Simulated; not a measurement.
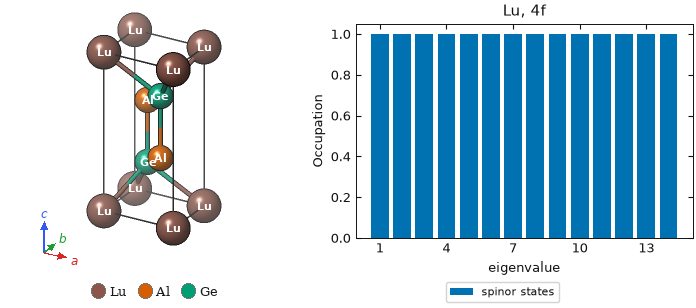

Eigenvalues of the local occupation matrix of the f shell (Löwdin-orthogonalised atomic projectors). The structure is drawn too.

System: LuAl₂Ge₂, space group P-3m1, 5 atoms in the cell, LuAl2Ge2 type.

```cif
data_structure
_symmetry_space_group_name_H-M 'P-3m1'
_symmetry_Int_Tables_number 164
_cell_length_a 4.1600
_cell_length_b 4.1600
_cell_length_c 6.6150
_cell_angle_alpha 90.000
_cell_angle_beta 90.000
_cell_angle_gamma 120.000
_cell_volume 99.14
loop_
_atom_site_label
_atom_site_type_symbol
_atom_site_symmetry_multiplicity
_atom_site_Wyckoff_symbol
_atom_site_fract_x
_atom_site_fract_y
_atom_site_fract_z
_atom_site_occupancy
Lu1 Lu 1 a 0.00000 0.00000 0.00000 1
Al1 Al 2 d 0.33333 0.66667 0.64150 1
Ge1 Ge 2 d 0.33333 0.66667 0.25137 1
```

Level of theory: DFT PBE, spin-orbit coupling, plane waves, PAW, 6×6×4 k mesh, 420 eV cutoff.

How many states of the shell are filled, counting eigenvalues over 0.6?

Answer. Counting eigenvalues over 0.6 as filled, Lu has 14 filled f states (f¹⁴); the eigenvalues sum to 14.0.

A run of the PBE single point with spin-orbit coupling behind this (5 atoms in its input) took 14 s of wall time on 8 threads of AMD EPYC 7R43 (Zen 3), with a peak memory of 1.4 GiB. The host was shared, and the program was a development build.
